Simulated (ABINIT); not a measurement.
## Phonons of CsH (Fm-3m) against volume

Wanted: mode Grüneisen parameters of CsH (Fm-3m).

Program: ABINIT 10.8.3. Level of theory: DFT LDA, scalar-relativistic, plane waves, PseudoDojo norm-conserving pseudopotentials. Results are calculated unless marked as measured.

The database entry behind the starting cell differs from later determinations by our own check (0.1 to 0.3 % short, probably kX units), so it need not match the best structure at ambient conditions.

## (1) The structure

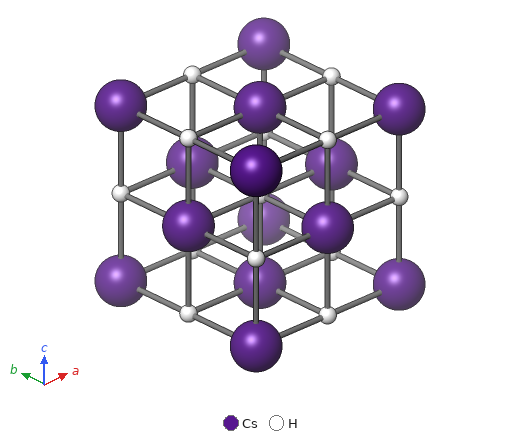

Start, viewed from a free direction; caesium purple, hydrogen white. This picture shows the conventional cell, with its axes. Some periodic images of atoms are drawn too.

## (2) A first look

A first run with smearing and empty bands tells whether the crystal has a gap, which decides between fixed occupations and smearing later on.

Input file probe.abi:

```
# ground state
tolvrs 1.0d-08
prtden 1
prtwf 1

# basis, mesh and filling
ecut 31.0
ngkpt 6 6 6
nshiftk 1
shiftk 0.0 0.0 0.0
istwfk *1
occopt 7
tsmear 0.005
nband 11
nstep 100
diemac 9.0
prtebands 0
prtgsr 0

# cell and atoms
acell 3*1.0 Angstrom
rprim 
    -3.188 0.0 3.188
    0.0 3.188 3.188
    -3.188 3.188 0.0
ntypat 2
znucl 55 1
natom 2
typat 1 2
xred 
    0.0 0.0 0.0
    0.5 0.5 0.5
pp_dirpath "./pseudo"
pseudos "Cs.upf, H.upf"
```

The run is started by

```
> OMP_NUM_THREADS=1 mpirun -n 4 abinit probe.abi > probe.log
```

Numbers of over 12 decimals in the logs are rounded to 6 here.

probe.abo, the main output file:

```text
[banners, grids, parts of the stress and lines that vanish by symmetry left out]
- input  file    -> probe.abi
- output file    -> probe.abo
- root for input  files -> probei
[...]
Symmetries : space group Fm -3 m (#225); Bravais cF (face-center cubic)
[...]
mpw =        3647          nfft =       91125          nkpt =          16
[...]
== DATASET  1 ==================================================================
[...]
cutoff_energies: {ecut:  31.0, pawecutdg:  -1.0, }
[...]
ETOT  1  -23.995592989667    -2.400E+01 1.532E-02 2.163E+02
 ETOT  2  -24.026052951772    -3.046E-02 2.079E-03 4.253E+00
 ETOT  3  -24.026912905560    -8.600E-04 1.836E-03 2.646E-01
 ETOT  4  -24.026934083867    -2.118E-05 1.128E-03 1.638E-04
 ETOT  5  -24.026934165420    -8.155E-08 2.542E-04 3.945E-05
 ETOT  6  -24.026934171909    -6.489E-09 1.918E-04 2.819E-07
 ETOT  7  -24.026934172048    -1.384E-10 3.772E-05 4.090E-08
 ETOT  8  -24.026934172058    -1.006E-11 3.505E-05 3.533E-09
 At SCF step    8       vres2   =  3.53E-09 < tolvrs=  1.00E-08 =>converged.
[...]
sigma(1 1)=  4.36770188E-05  sigma(3 2)=  0.00000000E+00
  sigma(2 2)=  4.36770188E-05  sigma(3 1)=  0.00000000E+00
  sigma(3 3)=  4.36770188E-05  sigma(2 1)=  0.00000000E+00
[...]
convergence: {deltae: -1.006E-11, res2:  3.533E-09, residm:  3.505E-05, diffor: null, }
etotal    :  -2.40269342E+01
[...]
sigma(1 1)=  4.36770188E-05  sigma(3 2)=  0.00000000E+00
  sigma(2 2)=  4.36770188E-05  sigma(3 1)=  0.00000000E+00
  sigma(3 3)=  4.36770188E-05  sigma(2 1)=  0.00000000E+00
[...]
- sigma(1 1)=  1.28502226E+00  sigma(3 2)=  0.00000000E+00
- sigma(2 2)=  1.28502226E+00  sigma(3 1)=  0.00000000E+00
- sigma(3 3)=  1.28502226E+00  sigma(2 1)=  0.00000000E+00
[...]
fcart     -0.0000000000E+00 -0.0000000000E+00 -0.0000000000E+00
           strten      4.3677018809E-05  4.3677018809E-05  4.3677018809E-05
================================================================================

[key lines of the parts left out:]
pressure_GPa:  -1.2850E+00
```

Run time: 8.1 s. Hardware: 4 MPI ranks of Arm Neoverse V1, shared host.

Numbers from this step:

* volume per atom: 32.40 Å³
* pressure: -1.285 GPa
* gap on the k-mesh: 1.956 eV

A gap of 2.0 eV opens on this mesh, so the crystal is taken as an insulator; the printed pressure holds the stress of the finite basis too.

## (3) Relaxing the cell and atoms

The harmonic expansion needs vanishing forces, and a free crystal bears no stress, so cell and atoms are brought to rest. Stress is more sensitive to the basis than forces are: the last 3 Ha under the cutoff are smoothed with ecutsm, and the cutoff is raised above that of the later runs.

Input file relax.abi:

```
# relaxation
ionmov 2
optcell 2
dilatmx 1.08
ntime 40
tolmxf 1.0d-05
tolvrs 1.0d-14
prtwf 0
prtden 0
chksymtnons 0

# basis, mesh and filling
ecut 39.0
ecutsm 3.0
ngkpt 6 6 6
nshiftk 1
shiftk 0.0 0.0 0.0
istwfk *1
occopt 1
nband 5
nstep 100
diemac 9.0
prtebands 0
prtgsr 0

# cell and atoms
acell 3*1.0 Angstrom
rprim 
    -3.188 0.0 3.188
    0.0 3.188 3.188
    -3.188 3.188 0.0
ntypat 2
znucl 55 1
natom 2
typat 1 2
xred 
    0.0 0.0 0.0
    0.5 0.5 0.5
pp_dirpath "./pseudo"
pseudos "Cs.upf, H.upf"
```

The run is started by

```
> OMP_NUM_THREADS=1 mpirun -n 4 abinit relax.abi > relax.log
```

relax.abo, the main output file:

```text
[banners, grids, parts of the stress and lines that vanish by symmetry left out]
- input  file    -> relax.abi
- output file    -> relax.abo
- root for input  files -> relaxi
[...]
Symmetries : space group Fm -3 m (#225); Bravais cF (face-center cubic)
[...]
mpw =        6435          nfft =      157464          nkpt =          16
[...]
== DATASET  1 ==================================================================
[...]
cutoff_energies: {ecut:  39.0, pawecutdg:  -1.0, }
[...]
ETOT  1  -23.998804082838    -2.400E+01 1.089E-02 3.635E+02
 ETOT  2  -24.026192152704    -2.739E-02 1.345E-05 6.141E+00
 ETOT  3  -24.026964218657    -7.721E-04 6.502E-06 5.133E-01
 ETOT  4  -24.026986627001    -2.241E-05 6.195E-07 4.750E-04
 ETOT  5  -24.026986682729    -5.573E-08 1.414E-08 1.032E-04
[...]
At SCF step   13       vres2   =  1.54E-15 < tolvrs=  1.00E-14 =>converged.
[...]
sigma(1 1)=  4.28934389E-05  sigma(3 2)=  0.00000000E+00
  sigma(2 2)=  4.28934389E-05  sigma(3 1)=  0.00000000E+00
  sigma(3 3)=  4.28934389E-05  sigma(2 1)=  0.00000000E+00
[...]
convergence: {deltae: -1.172E-13, res2:  1.537E-15, residm:  1.327E-17, diffor: null, }
etotal    :  -2.40269867E+01
[...]
ETOT  1  -24.027051137919    -2.403E+01 1.052E-04 1.806E-01
[...]
At SCF step   10       vres2   =  2.27E-15 < tolvrs=  1.00E-14 =>converged.
[...]
sigma(1 1)=  4.19705968E-05  sigma(3 2)=  0.00000000E+00
  sigma(2 2)=  4.19705968E-05  sigma(3 1)=  0.00000000E+00
  sigma(3 3)=  4.19705968E-05  sigma(2 1)=  0.00000000E+00
[...]
convergence: {deltae: -2.736E-13, res2:  2.271E-15, residm:  1.360E-17, diffor: null, }
etotal    :  -2.40270582E+01
[...]
ETOT  1  -24.019826465382    -2.402E+01 2.757E-02 2.245E+02
[...]
At SCF step   13       vres2   =  4.54E-15 < tolvrs=  1.00E-14 =>converged.
[...]
sigma(1 1)= -9.01172466E-06  sigma(3 2)=  0.00000000E+00
  sigma(2 2)= -9.01172466E-06  sigma(3 1)=  0.00000000E+00
  sigma(3 3)= -9.01172466E-06  sigma(2 1)=  0.00000000E+00
[...]
convergence: {deltae: -5.720E-13, res2:  4.542E-15, residm:  5.873E-18, diffor: null, }
etotal    :  -2.40282712E+01
[...]
ETOT  1  -24.028090363921    -2.403E+01 7.456E-08 5.565E+00
[...]
At SCF step   11       vres2   =  3.53E-15 < tolvrs=  1.00E-14 =>converged.
[...]
sigma(1 1)=  1.21261789E-06  sigma(3 2)=  0.00000000E+00
  sigma(2 2)=  1.21261789E-06  sigma(3 1)=  0.00000000E+00
  sigma(3 3)=  1.21261789E-06  sigma(2 1)=  0.00000000E+00
[...]
convergence: {deltae:  3.375E-13, res2:  3.530E-15, residm:  1.540E-17, diffor: null, }
etotal    :  -2.40283062E+01
[...]
ETOT  1  -24.028303753621    -2.403E+01 2.565E-04 8.163E-02
[...]
ETOT  9  -24.028306903703    -1.190E-12 4.381E-17 2.372E-13
 ETOT 10  -24.028306903702     1.023E-12 5.128E-18 2.583E-16
 At SCF step   10       vres2   =  2.58E-16 < tolvrs=  1.00E-14 =>converged.
[...]
sigma(1 1)=  2.56397699E-08  sigma(3 2)=  0.00000000E+00
  sigma(2 2)=  2.56397699E-08  sigma(3 1)=  0.00000000E+00
  sigma(3 3)=  2.56397699E-08  sigma(2 1)=  0.00000000E+00
[...]
convergence: {deltae:  1.023E-12, res2:  2.583E-16, residm:  5.128E-18, diffor: null, }
etotal    :  -2.40283069E+01
[...]
At Broyd/MD step   5, gradients are converged :
[...]
sigma(1 1)=  2.56397699E-08  sigma(3 2)=  0.00000000E+00
  sigma(2 2)=  2.56397699E-08  sigma(3 1)=  0.00000000E+00
  sigma(3 3)=  2.56397699E-08  sigma(2 1)=  0.00000000E+00
[...]
- sigma(1 1)=  7.54348074E-04  sigma(3 2)=  0.00000000E+00
- sigma(2 2)=  7.54348074E-04  sigma(3 1)=  0.00000000E+00
- sigma(3 3)=  7.54348074E-04  sigma(2 1)=  0.00000000E+00
[...]
fcart     -0.0000000000E+00 -0.0000000000E+00 -0.0000000000E+00
           strten      2.5639769881E-08  2.5639769881E-08  2.5639769880E-08
================================================================================

[key lines of the parts left out:]
pressure_GPa:  -7.5435E-04
Total energy (etotal) [Ha]= -2.40283069037023E+01
```

Elapsed: 33 s, on 4 MPI ranks; 2.2 min of CPU time.

The steps of the relaxation:

```csv
step,energy less that of the first step (eV),largest force (eV/Å),volume (Å³)
1,0.0000,0.0000,64.80
2,-0.0019,0.0000,64.55
3,-0.0350,0.0000,55.40
4,-0.0359,0.0000,56.77
5,-0.0359,0.0000,56.60
```

```csv
"conventional cell, symmetrised",before,after,change
a (Å),6.376,6.095,-4.4 %
b (Å),6.376,6.095,-4.4 %
c (Å),6.376,6.095,-4.4 %
volume (Å³/atom),32.40,28.30,-12.7 %
```

The relaxed structure:

```xyz
2
Lattice="-3.0474 0.0000 3.0474 0.0000 3.0474 3.0474 -3.0474 3.0474 0.0000" Properties=species:S:1:pos:R:3 pbc="T T T"
Cs    0.0000    0.0000    0.0000
H    -3.0474    3.0474    3.0474
```

Numbers from this step:

```
volume per atom : 28.30 Å³
pressure        : -7.54e-4 GPa
```

The volume changes by -12.7 % in this run and stands -12.7 % from the first cell.

## (4) Self-consistent run for the response

The response is built on these wavefunctions, so the potential is converged far more tightly than an energy would need.

Input file gs.abi:

```
# ground state
tolvrs 1.0d-16
prtden 1
prtwf 1

# basis, mesh and filling
ecut 31.0
ngkpt 6 6 6
nshiftk 1
shiftk 0.0 0.0 0.0
istwfk *1
occopt 1
nband 5
nstep 100
diemac 9.0
prtebands 0
prtgsr 0

# cell and atoms
acell 3*1.0 Angstrom
rprim 
    -3.047395585 0.0 3.047395585
    0.0 3.047395585 3.047395585
    -3.047395585 3.047395585 0.0
ntypat 2
znucl 55 1
natom 2
typat 1 2
xred 
    0.0 0.0 0.0
    0.5 0.5 0.5
pp_dirpath "./pseudo"
pseudos "Cs.upf, H.upf"
```

The run is started by

```
> OMP_NUM_THREADS=1 mpirun -n 4 abinit gs.abi > gs.log
```

gs.abo, the main output file:

```text
[banners, grids, parts of the stress and lines that vanish by symmetry left out]
- input  file    -> gs.abi
- output file    -> gs.abo
- root for input  files -> gsi
[...]
Symmetries : space group Fm -3 m (#225); Bravais cF (face-center cubic)
[...]
mpw =        3164          nfft =       91125          nkpt =          16
[...]
== DATASET  1 ==================================================================
[...]
cutoff_energies: {ecut:  31.0, pawecutdg:  -1.0, }
[...]
ETOT  1  -24.002536952310    -2.400E+01 1.022E-02 2.345E+02
 ETOT  2  -24.027524800493    -2.499E-02 1.602E-05 3.959E+00
 ETOT  3  -24.028237773863    -7.130E-04 1.005E-05 2.187E-01
 ETOT  4  -24.028253409711    -1.564E-05 6.757E-07 1.667E-04
 ETOT  5  -24.028253466074    -5.636E-08 3.050E-08 3.432E-05
[...]
ETOT 13  -24.028253470397    -1.009E-12 6.449E-18 5.974E-15
 ETOT 14  -24.028253470397    -4.263E-14 1.073E-18 3.721E-18
 At SCF step   14       vres2   =  3.72E-18 < tolvrs=  1.00E-16 =>converged.
[...]
sigma(1 1)=  9.48459906E-07  sigma(3 2)=  0.00000000E+00
  sigma(2 2)=  9.48459906E-07  sigma(3 1)=  0.00000000E+00
  sigma(3 3)=  9.48459906E-07  sigma(2 1)=  0.00000000E+00
[...]
convergence: {deltae: -4.263E-14, res2:  3.721E-18, residm:  1.073E-18, diffor: null, }
etotal    :  -2.40282535E+01
[...]
sigma(1 1)=  9.48459906E-07  sigma(3 2)=  0.00000000E+00
  sigma(2 2)=  9.48459906E-07  sigma(3 1)=  0.00000000E+00
  sigma(3 3)=  9.48459906E-07  sigma(2 1)=  0.00000000E+00
[...]
- sigma(1 1)=  2.79046538E-02  sigma(3 2)=  0.00000000E+00
- sigma(2 2)=  2.79046538E-02  sigma(3 1)=  0.00000000E+00
- sigma(3 3)=  2.79046538E-02  sigma(2 1)=  0.00000000E+00
[...]
fcart     -0.0000000000E+00 -0.0000000000E+00 -0.0000000000E+00
           strten      9.4845990601E-07  9.4845990601E-07  9.4845990601E-07
================================================================================

[key lines of the parts left out:]
pressure_GPa:  -2.7905E-02
```

Run time: 6.5 s. Hardware: 4 MPI ranks.

Read from the output:

| Property | Result |
| --- | --- |
| pressure | -0.02790 GPa |

The cell stands at -0.028 GPa, close enough for phonons.

## (5) Empty bands

Empty bands on the ground state's density check that the gap assumed so far is there in this cell.

Input file gap.abi:

```
# empty bands on the ground state's density
iscf -2
getden_filepath "gso_DEN"
tolwfr 1.0d-12
nbdbuf 2
prtwf 0

# basis, mesh and filling
ecut 31.0
ngkpt 6 6 6
nshiftk 1
shiftk 0.0 0.0 0.0
istwfk *1
occopt 1
nband 9
nstep 100
diemac 9.0
prtebands 0
prtgsr 0

# cell and atoms
acell 3*1.0 Angstrom
rprim 
    -3.047395585 0.0 3.047395585
    0.0 3.047395585 3.047395585
    -3.047395585 3.047395585 0.0
ntypat 2
znucl 55 1
natom 2
typat 1 2
xred 
    0.0 0.0 0.0
    0.5 0.5 0.5
pp_dirpath "./pseudo"
pseudos "Cs.upf, H.upf"
```

The run is started by

```
> OMP_NUM_THREADS=1 mpirun -n 4 abinit gap.abi > gap.log
```

gap.abo, the main output file:

```text
[banners, grids, parts of the stress and lines that vanish by symmetry left out]
- input  file    -> gap.abi
- output file    -> gap.abo
- root for input  files -> gapi
[...]
Symmetries : space group Fm -3 m (#225); Bravais cF (face-center cubic)
[...]
mpw =        3164          nfft =       91125          nkpt =          16
[...]
== DATASET  1 ==================================================================
[...]
cutoff_energies: {ecut:  31.0, pawecutdg:  -1.0, }
[...]
-outvars: echo values of variables after computation
            acell      1.8897261259E+00  1.8897261259E+00  1.8897261259E+00 Bohr
================================================================================
```

The job ended after 6.2 s (4 MPI ranks; 24 s of CPU time).

This step gave:

```
gap on the k-mesh : 1.751 eV
```

In this cell the gap on the mesh is 1.8 eV, direct, so fixed occupations hold.

## (6) Linear response at Γ

The derivative of the wavefunctions by k comes first, since the response to a field is built on it; then the field and the displacements that symmetry doesn't supply are solved at q = 0.

It reads the wavefunctions written in step 4.

Input file dfpt_gamma.abi:

```
ndtset 2

# common to the responses
getwfk_filepath "gso_WFK"
kptopt 2
nqpt 1
qpt 0.0 0.0 0.0
asr 0
chneut 0

# d/dk
rfelfd1 2
rfdir1 1 1 1
iscf1 -3
tolwfr1 1.0d-20

# displacements, field
rfphon2 1
rfatpol2 1 2
rfdir2 1 1 1
rfelfd2 3
getddk2 1
tolvrs2 1.0d-10
prtwf2 0

# basis, mesh and filling
ecut 31.0
ngkpt 6 6 6
nshiftk 1
shiftk 0.0 0.0 0.0
istwfk *1
occopt 1
nband 5
nstep 100
diemac 9.0
prtebands 0
prtgsr 0

# cell and atoms
acell 3*1.0 Angstrom
rprim 
    -3.047395585 0.0 3.047395585
    0.0 3.047395585 3.047395585
    -3.047395585 3.047395585 0.0
ntypat 2
znucl 55 1
natom 2
typat 1 2
xred 
    0.0 0.0 0.0
    0.5 0.5 0.5
pp_dirpath "./pseudo"
pseudos "Cs.upf, H.upf"
```

The run is started by

```
> OMP_NUM_THREADS=1 mpirun -n 4 abinit dfpt_gamma.abi > dfpt_gamma.log
```

dfpt_gamma.abo, the main output file:

```text
[banners, grids, parts of the stress and lines that vanish by symmetry left out]
- input  file    -> dfpt_gamma.abi
- output file    -> dfpt_gamma.abo
- root for input  files -> dfpt_gammai
[...]
DATASET    1 : space group Fm -3 m (#225); Bravais cF (face-center cubic)
[...]
nfft =       91125          nkpt =         112
[...]
DATASET    2 : space group Fm -3 m (#225); Bravais cF (face-center cubic)
[...]
nfft =       91125          nkpt =         112
[...]
== DATASET  1 ==================================================================
[...]
cutoff_energies: {ecut:  31.0, pawecutdg:  -1.0, }
[...]
-  1.00000   1.00000  180309                  znucl, zion, pspdat
[...]
Perturbation : derivative vs k along direction   1
[...]
-ETOT  1  -10.151744485104     -1.015E+01 8.486E-02 0.000E+00
 ETOT  2  -10.157700079405     -5.956E-03 4.817E-04 0.000E+00
 ETOT  3  -10.157857858125     -1.578E-04 2.670E-05 0.000E+00
 ETOT  4  -10.157864502262     -6.644E-06 1.422E-06 0.000E+00
 ETOT  5  -10.157864837957     -3.357E-07 1.143E-07 0.000E+00
[...]
At SCF step   17   max residual=  9.99E-21 < tolwfr=  1.00E-20 =>converged.
[...]
Perturbation : derivative vs k along direction   2
[...]
-ETOT  1  -10.151753491345     -1.015E+01 8.486E-02 0.000E+00
[...]
At SCF step   17   max residual=  9.99E-21 < tolwfr=  1.00E-20 =>converged.
[...]
Perturbation : derivative vs k along direction   3
[...]
-ETOT  1  -10.151744484713     -1.015E+01 8.486E-02 0.000E+00
[...]
At SCF step   17   max residual=  9.99E-21 < tolwfr=  1.00E-20 =>converged.
[...]
1        1       1.9532408504   -0.0000000000
     1        2      -0.9766204252    0.0000000000
     1        3      -0.9766204252    0.0000000000
     2        1      -0.9766204252    0.0000000000
     2        2       1.9532408504   -0.0000000000
     2        3       0.9766204252    0.0000000000
     3        1      -0.9766204252    0.0000000000
     3        2       0.9766204252    0.0000000000
     3        3       1.9532408504    0.0000000000
[...]
== DATASET  2 ==================================================================
[...]
cutoff_energies: {ecut:  31.0, pawecutdg:  -1.0, }
[...]
Perturbation : displacement of atom   1   along direction   1
[...]
-ETOT  1  0.862308     -6.194E+02 3.075E+00 5.049E+01
[...]
At SCF step   10       vres2   =  6.73E-12 < tolvrs=  1.00E-10 =>converged.
[...]
Perturbation : displacement of atom   2   along direction   1
[...]
-ETOT  1  0.774998     -6.263E+01 2.691E-01 1.348E+03
[...]
At SCF step   10       vres2   =  5.13E-11 < tolvrs=  1.00E-10 =>converged.
[...]
Perturbation : homogeneous electric field along direction   1
[...]
-ETOT  1  -66.681960924270     -6.668E+01 5.732E+00 1.967E+04
[...]
ETOT 10  -71.757797701634     -1.662E-10 1.737E-11 2.176E-09
 ETOT 11  -71.757797701644     -9.663E-12 1.288E-12 1.751E-11
 At SCF step   11       vres2   =  1.75E-11 < tolvrs=  1.00E-10 =>converged.
[...]
Dielectric tensor, in cartesian coordinates,
[...]
1    4   1    4         3.6442363237        -0.0000000000
   1    4   2    4        -0.0000000000        -0.0000000000
   1    4   3    4        -0.0000000000        -0.0000000000
   2    4   1    4        -0.0000000000        -0.0000000000
   2    4   2    4         3.6442363237        -0.0000000000
   2    4   3    4         0.0000000000        -0.0000000000
   3    4   1    4        -0.0000000000        -0.0000000000
   3    4   2    4         0.0000000000        -0.0000000000
   3    4   3    4         3.6442363237        -0.0000000000
  Effective charges, in cartesian coordinates,
[...]
1    1   1    4         1.1545528151         0.0000000000
   2    1   1    4         0.0000000000         0.0000000000
   3    1   1    4        -0.0000000000         0.0000000000
   1    2   1    4        -1.1588768308         0.0000000000
   2    2   1    4         0.0000000000         0.0000000000
[...]
Effective charges, in cartesian coordinates,
[...]
2    4   1    2         0.0000000000         0.0000000000
   3    4   1    2         0.0000000000         0.0000000000
   1    4   2    2        -0.0000000000         0.0000000000
   2    4   2    2        -1.1588768510         0.0000000000
   3    4   2    2         0.0000000000         0.0000000000
   1    4   3    2         0.0000000000         0.0000000000
   2    4   3    2         0.0000000000         0.0000000000
   3    4   3    2        -1.1588768510         0.0000000000
  Phonon wavevector (reduced coordinates) :  0.00000  0.00000  0.00000
 Phonon energies in Hartree :
[...]
Phonon frequencies in cm-1    :
-  7.775870E-02  7.775926E-02  7.776097E-02  4.522323E+02  4.522323E+02
-  4.522323E+02
  Phonon at Gamma, with non-analyticity in the
[...]
Phonon energies in Hartree :
[...]
Phonon frequencies in cm-1    :
-  7.775870E-02  7.775926E-02  1.379456E-01  4.522323E+02  4.522323E+02
-  7.244092E+02
  Phonon at Gamma, with non-analyticity in the
[...]
Phonon energies in Hartree :
[...]
Phonon frequencies in cm-1    :
-  7.775870E-02  7.776097E-02  1.379447E-01  4.522323E+02  4.522323E+02
-  7.244092E+02
  Phonon at Gamma, with non-analyticity in the
[...]
Phonon energies in Hartree :
[...]
Phonon frequencies in cm-1    :
-  7.775926E-02  7.776097E-02  1.379443E-01  4.522323E+02  4.522323E+02
-  7.244092E+02
[...]
fcart2     0.0000000000E+00  0.0000000000E+00  0.0000000000E+00
           strten2     0.0000000000E+00  0.0000000000E+00  0.0000000000E+00
================================================================================
```

The job ended after 2.1 min (4 MPI ranks).

This step gave:

| Property | Result |
| --- | --- |
| miss of the charge sum rule | 0.004324 e |
| largest acoustic frequency at the zone centre before the sum rule | 0.08 cm⁻¹ |
| highest optical zone-centre mode (no LO-TO term) | 452.2 cm⁻¹ |
| lowest optical zone-centre mode | 452.2 cm⁻¹ |
| mean high-frequency dielectric constant | 3.644 |
| largest Born charge in size (third of the trace) | 1.159 e |

Born charge (rows field, columns displacement), before the sum rule (e), principal values of the symmetric part by kind of site:

```csv
atom,atoms with these values,low,middle,high,mean
Cs1,1,1.15,1.15,1.15,1.15
H2,1,-1.16,-1.16,-1.16,-1.16
```

In full for H2:

```
-1.16  0.00  0.00
 0.00 -1.16  0.00
 0.00  0.00 -1.16
```

High-frequency dielectric tensor:

```
3.64 0.00 0.00
0.00 3.64 0.00
0.00 0.00 3.64
```

The acoustic modes at Γ come out as far as 0.1 cm⁻¹ from zero, where they should vanish, a small numerical error; the Born charges miss their sum rule by 0.0043 e, which is good.

(Part 1 of 5 ends here.)

[Host names and launcher messages were left out of these logs when they were recorded.]

[Logs are printed without paths, hosts, clocks, repeated set-up lines and the standing remarks that a program may print on its own settings, such as how far it seeks lower states.]

[Hosts, paths, dates, database ids (printed as entryN), source tags and the programs' standing remarks are cut or masked in the printed files.]
